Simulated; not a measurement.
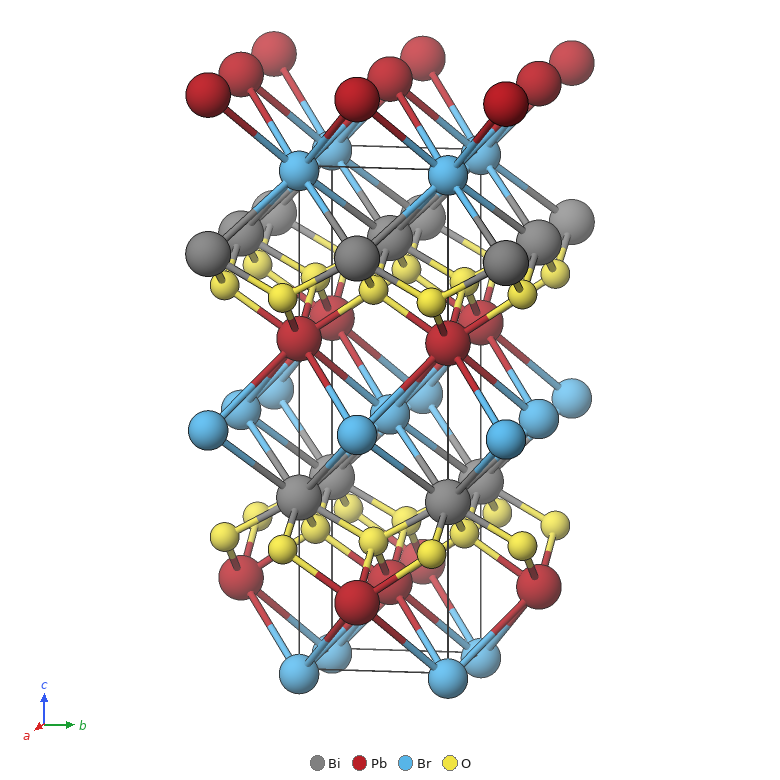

BiPbBrO2 (space group I4mm, No. 107). Coordinates: the geometry relaxed with DFT PBE, scalar-relativistic, plane waves, PAW.

Bonds are taken as Bi–Br below 3.9 Å, Bi–O below 2.6 Å, Br–Pb below 4 Å and O–Pb below 2.7 Å. The graph is simplified in the usual way: terminal and isolated atoms are pruned, two-connected atoms become edges.

Q: What kind of net remains, and which atoms are its nodes?

A: A trinodal (4,8,8)-connected, three-periodic net: O is a 4-connected node; Bi and Pb are 8-connected nodes; Br is an 8-connected node, in the ratio 2:2:1.

Q: Is the net interpenetrated?

A: It is a single net, without interpenetration.

Q: How many nodes does the smallest cycle have?

A: Four.

The simplified net, drawn on the atoms' positions. Nodes are coloured by element. Edges to nodes outside the piece are drawn as stubs.

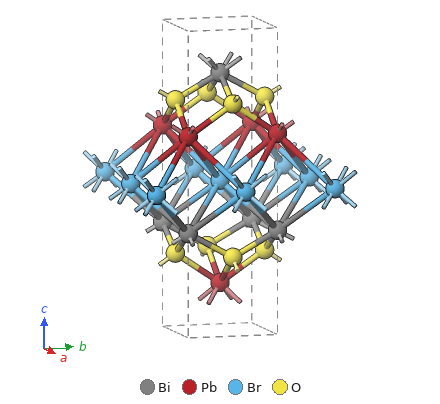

Time and hardware: the PBE cell relaxation behind this (5 atoms in its input) took 3.3 min (wall time) on 2 threads (processor not recorded). The program was a development build.
